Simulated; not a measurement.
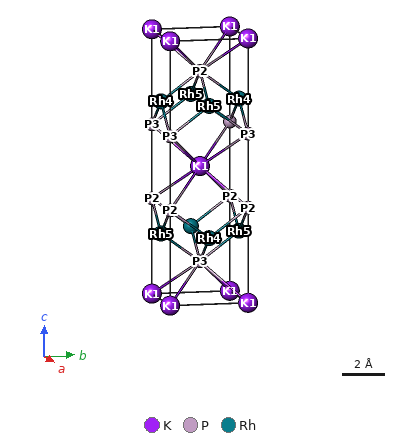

Figure 1. The structure as given in the input (ball-and-stick view of the cell 2 times as large as that of the calculation, set on its symmetry axes, seen slightly off an axis; atoms are numbered from 1 in the order of the input). An atom can appear more than once, as a periodic image. Near neighbours in the periodic cell (some may lie outside the picture): K has 8 P at 3.29 Å; P has 4 K at 3.29 Å and 4 Rh at 2.41 Å; Rh has 4 P at 2.41 Å.

**Single-point calculation, with input and output: KRh2P2**

- system: KRh2P2 (5 atoms in the cell)
- method: DFT r2SCAN, scalar-relativistic, plane waves, PAW, no spin polarisation

The structure derives from an entry of the Crystallography Open Database. Figures and captions count atoms from 1; the log counts them from 0 in places.

What the program printed
```
basis.fft_grid_basis auto: the FFT boxes are laid along the combinations [[1, 0, 1], [0, 1, 1], [0, 0, 1]] of the cell's own vectors, 3.884, 3.884 and 7.050 Å long. The dense box has 30×30×54 points. Along the cell's own vectors, as sized, it would have 54×54×54, 3.24 times as many. Of the 16 symmetry operations that the crystal satisfies within crystal.symmetry.tolerance (time reversal apart; of a slab, those that keep its plane) the dense box along the cell's own vectors carries 16, and the one as laid loses 12 of those. basis.fft_grid_basis: typed keeps the cell's own vectors: state it where this run's energies or levels are differenced outside the engine with another run's, or held beside a run that keeps those vectors.
Engine: dft, aarch64-unknown-linux-gnu
Pseudopotentials: kind: paw
Pseudopotential: K, paw, valence charge 9, recommended cutoff 500 eV (meta_gga), K.paw
Pseudopotential: P, paw, valence charge 5, recommended cutoff 500 eV (meta_gga), P.paw
Pseudopotential: Rh, paw, valence charge 17, recommended cutoff 500 eV (meta_gga), Rh.paw
Functional definition: r2SCAN
  parameter k0 = 0.174
  parameter k1 = 0.065
  parameter a1 = 4.9479
  exchange = r2scan_x(k0 = k0, k1 = k1, a1 = a1)
  correlation = r2scan_c
Crystal: 5 atoms, lattice volume = 97.950 Å³
Basis set: ecut = 500 eV, 2471 PW (Γ), FFT grids on a1+a3, a2+a3, a3, exchange–correlation on 120×120×216 points (64 copies of the dense FFT grid, shifted against one another)
Bands: 32, of which v1, the nominal top of the filled ones, is band 27 counted from 1 (26 counted from 0)
Symmetry: 16 space group operations
Space group: I4/mmm (ITA 139), of the structure as read, at distance tolerance 4.6e-5 Å
k-points: 102 of 1000
Non-local potential: K, projectors of the file, l = 0: 3, l = 1: 2, l = 2: 2
Non-local potential: P, projectors of the file, l = 0: 2, l = 1: 2, l = 2: 2
Non-local potential: Rh, projectors of the file, l = 0: 3, l = 1: 2, l = 2: 2, l = 3: 1
PAW form: soft (Blöchl's): semilocal exchange-correlation on the pseudo side does not see the compensation charge
PAW frozen core: K, regenerated for the run's functional (the file was generated under x = pbe(κ = 0.804, μ = 0.2195149727645171), c = pbe(β = 0.06672455060314922))
PAW frozen core: P, regenerated for the run's functional (the file was generated under x = pbe(κ = 0.804, μ = 0.2195149727645171), c = pbe(β = 0.06672455060314922))
PAW frozen core: Rh, regenerated for the run's functional (the file was generated under x = pbe(κ = 0.804, μ = 0.2195149727645171), c = pbe(β = 0.06672455060314922))
PAW one-centre angular grid: K, 302 points (default); XC on 160 Gauss nodes
PAW one-centre angular grid: P, 302 points (default); XC on 160 Gauss nodes
PAW one-centre angular grid: Rh, 590 points (default); XC on 160 Gauss nodes
Initial density: superposition of atomic densities (neutral atoms: chi_scale 0, normalization atom), corrected by the library's trained network
Initial wavefunctions: pseudopotential atomic-orbital guess
Functional: x = r2scan, c = r2scan; τ floored in thin density (d = 2e-4 eV/Å³)
SCF iter   1: F=—  HF=-15895.170428 eV  |F-HF|=—  |Δ(HF+E_count)|=         —  Δρ=6.73e-3  dr2=4.80e-2  dr2_τ=3.39e-2  ethr=1.77e-3  ⟨swp⟩=7.5  Hψ=14937  notcnv=0
preconditioner: auto → LDOS  [metal: Δε(μ)=0.053 eV  Ē_g=8.962 eV  σ=0.050 eV  W_gap=0.45  n_scr=24 (ndim 8)  ℏωp=22.2 eV  f_vac=0.015  D(μ)=1.93/eV (n_scr^D=10)  β→1.0]
SCF iter   2: F=—  HF=-15895.197339 eV  |F-HF|=—  |Δ(HF+E_count)|=   2.69e-2  Δρ=1.84e-3  dr2=4.93e-3  dr2_τ=8.60e-4  ethr=9.06e-5  ⟨swp⟩=2.7  Hψ=6276  notcnv=0  defer=139
SCF iter   3: F=—  HF=-15895.196708 eV  |F-HF|=—  |Δ(HF+E_count)|=   6.31e-4  Δρ=5.24e-4  dr2=2.75e-4  dr2_τ=3.03e-5  ethr=9.30e-6  ⟨swp⟩=2.0  Hψ=4701  notcnv=0  defer=139
SCF iter   4: F=—  HF=-15895.196726 eV  |F-HF|=—  |Δ(HF+E_count)|=   1.75e-5  Δρ=2.87e-4  dr2=8.26e-5  dr2_τ=7.34e-6  ethr=5.19e-7  ⟨swp⟩=2.4  Hψ=6423  notcnv=0  defer=139
SCF iter   5: F=—  HF=-15895.196714 eV  |F-HF|=—  |Δ(HF+E_count)|=   1.20e-5  Δρ=8.09e-5  dr2=8.37e-6  dr2_τ=2.02e-7  ethr=1.56e-7  ⟨swp⟩=2.0  Hψ=4374  notcnv=0  defer=139
SCF iter   6: F=—  HF=-15895.196712 eV  |F-HF|=—  |Δ(HF+E_count)|=   1.67e-6  Δρ=2.33e-5  dr2=5.74e-7  dr2_τ=2.69e-8  ethr=1.58e-8  ⟨swp⟩=2.0  Hψ=4617  notcnv=0  defer=139
SCF iter   7: F=-15895.196712 eV  HF=-15895.196712 eV  |F-HF|=7.13e-9  |Δ(HF+E_count)|=   4.81e-8  Δρ=3.02e-6  dr2=1.62e-8  dr2_τ=7.33e-10  ethr=1.89e-10  ⟨swp⟩=10.6  Hψ=16639  notcnv=0
SCF 1 converged in 7 iterations: F = -15895.196712 eV  dr2 = 1.62e-8
  greatest PAW one-centre occupation: 1.000 electrons in one spin orbital (limit 2), on the Rh atom at site 4 (counted from 0), in its partial waves of l = 1
SCF converged after 7 iterations
Free energy (F): -15895.196712 eV
Harris-Foulkes:  -15895.196712 eV  (|F-HF|=7.13e-9)
Internal energy: -15895.194321 eV  (E = F + TS)
E sigma→0 (E₀):  -15895.195517 eV
Entropy (-TS):   -0.002391 eV (-0.478 meV/atom)
Fermi energy:    10.973001 eV
--- Per-component energies (eV) ---
  E_band       = -612.388260
  E_kinetic    = 1541.609095
  E_local      = -7097.225956  (includes V_loc(G=0)·N_el)
  E_nonlocal   = 788.386544
  E_hartree    = 2815.962881
  E_xc         = -684.467047
  E_vxc        = -945.654487  (∫ρ·V_xc dr)
  E_paw        = -9148.395322  (= ΣΔE_a)
  E_vpaw       = -591.390733  (= ΣTr[D̂ρ^β])
  E_aug_tail   = 0.001292  (compensation charges beyond the density's cutoff)
  E_vtau       = 59.960163  (kinetic-family band-sum trace: ∫τ·v_τ [+ j·A + Jᵃ·Aᵃ] dr)
  E_ewald      = -4109.948019
  E_core_change = -1.117788  (= ΣΔE_core)
  E_smearing   = -0.002391  (= −TS)
  E_closure    = 0.000000  (closes the sum)
  Σ components = -15895.196712   (vs F -15895.196712, Δ=0.00e0)
--- Forces (eV/Å), atoms counted from 1 ---
  atom   1  K      0.00000000    -0.00000000     0.00000000
  atom   2  P     -0.00000000     0.00000000    -2.49711917
  atom   3  P     -0.00000000    -0.00000000     2.49711917
  atom   4  Rh     0.00000000    -0.00000000     0.00000000
  atom   5  Rh     0.00000000    -0.00000000     0.00000000
  max |Σ_I F_I| component: 1.33e-15 eV/Å
--- Stress (GPa, compression-positive) ---
       -3.814487       0.000000       0.000000
        0.000000      -3.814487       0.000000
        0.000000       0.000000      -8.649249
  P = ⅓ Tr σ = -5.4261 GPa (-54.261 kbar)
--- Band table (eV; the first three rows and the last of 102) ---
  k-point 0: bands = ["-70.3439", "-70.2797", "-37.6155", "-37.6155", "-37.3787", "-37.3096", "-37.3096", "-37.3031", "-21.0404", "-3.8650", "-3.7335", "-3.7335", "-1.5867", "-0.3455", "4.6570", "5.2752", "5.4385", "5.4385", "5.7720", "7.6019", "7.6019", "8.7529", "8.8243", "9.9035", "10.6489", "10.6489", "11.3565", "12.7194", "13.3107", "13.3107", "14.1462", "14.3543"]
  k-point 1: bands = ["-70.3409", "-70.2827", "-37.6197", "-37.5839", "-37.3750", "-37.3436", "-37.3078", "-37.3055", "-21.0371", "-3.8471", "-3.7780", "-3.7543", "-1.4334", "-0.3293", "4.8450", "5.2690", "5.4203", "5.5779", "5.9926", "7.3484", "7.5385", "8.7094", "8.8169", "9.6893", "10.0612", "10.2058", "11.5729", "12.5969", "12.7771", "12.9244", "14.8505", "15.2833"]
  k-point 2: bands = ["-70.3328", "-70.2907", "-37.6306", "-37.5006", "-37.4319", "-37.3652", "-37.3160", "-37.2988", "-21.0286", "-3.8644", "-3.8082", "-3.8045", "-1.0619", "-0.2815", "4.9230", "5.3851", "5.8518", "5.9615", "6.5352", "6.6522", "7.3842", "8.4774", "8.6684", "9.2137", "9.2764", "9.4076", "11.6975", "11.7472", "12.2658", "12.8439", "15.7874", "16.6341"]
  k-point 101: bands = ["-70.3440", "-70.2797", "-37.6155", "-37.6155", "-37.3787", "-37.3096", "-37.3096", "-37.3031", "-21.0403", "-3.9167", "-3.7328", "-3.7328", "-1.2272", "-0.6951", "4.6125", "5.2871", "5.4217", "5.4217", "5.7726", "7.5905", "7.5905", "8.6982", "9.9052", "10.2495", "10.3908", "10.6901", "10.6901", "11.3565", "13.4912", "13.4912", "15.0354", "15.5042"]
```

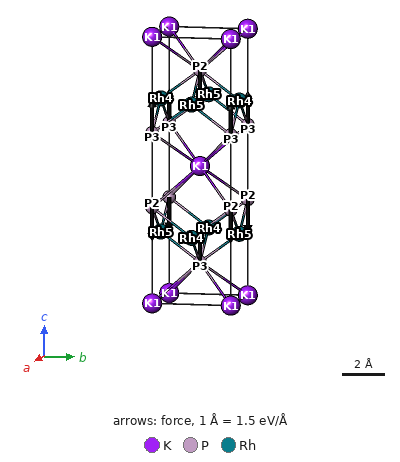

Figure 2. Forces on the atoms as black arrows (ball-and-stick view of the cell 2 times as large as that of the calculation, set on its symmetry axes, seen slightly off an axis; atoms are numbered from 1 in the order of the input). The largest act on P2, P3 (2.50 eV/Å). The geometry is not a stationary point of this energy.

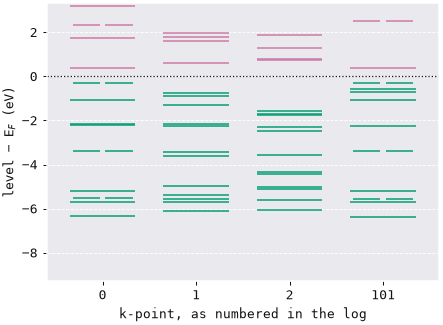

Figure 3. Kohn–Sham levels near the Fermi level (dotted) at the few k-points that the log prints; levels within 0.02 eV of each other stand side by side. The system is metallic on the full mesh.

This output came from the following input.

Input file
```yaml
crystal:
  lattice:
    - [-1.942000226, 1.942000226, 6.4930007556]
    - [1.942000226, -1.942000226, 6.4930007556]
    - [1.942000226, 1.942000226, -6.4930007556]
  atoms:
    - { symbol: K, position: [0.0, 0.0, 0.0] }
    - { symbol: P, position: [0.36, 0.36, 0.0] }
    - { symbol: P, position: [0.64, 0.64, 0.0] }
    - { symbol: Rh, position: [0.75, 0.25, 0.5] }
    - { symbol: Rh, position: [0.25, 0.75, 0.5] }
basis:
  ecutwfc: 500
  ecutrho_ratio: 4
kpoints:
  mp_grid: { grid: [10, 10, 10] }
hamiltonian:
  xc: r2scan
scf:
  occupations: { method: gaussian, width: 0.05 }
output:
  forces: true
  stress: true
  eigenvalues: true
```

Command:
```bash
dft run input.yaml --threads 8 --pin off --max-ram 15360MiB --backend cpu --events-out ev --progress --plain --runs-dir out
```

Summary

```json
{"quantity": "outcome", "value": "converged"}
{"quantity": "space group (tolerance 0.01 Å)", "value": "I4/mmm (139)"}
{"quantity": "electrons treated", "value": "53"}
{"quantity": "free energy", "value": "−15895.1967 eV"}
{"quantity": "Fermi energy", "value": "10.973 eV"}
{"quantity": "gap on the k-point mesh", "value": "none (metallic)"}
{"quantity": "pressure", "value": "−5.43 GPa"}
{"quantity": "largest force (length of the vector)", "value": "2.497 eV/Å"}
{"quantity": "hardware", "value": "8 threads of Arm Neoverse V1, 24 GiB of memory available, shared host"}
{"quantity": "wall time", "value": "6.5 s (CPU time 44 s)"}
{"quantity": "peak memory", "value": "0.88 GiB"}
```
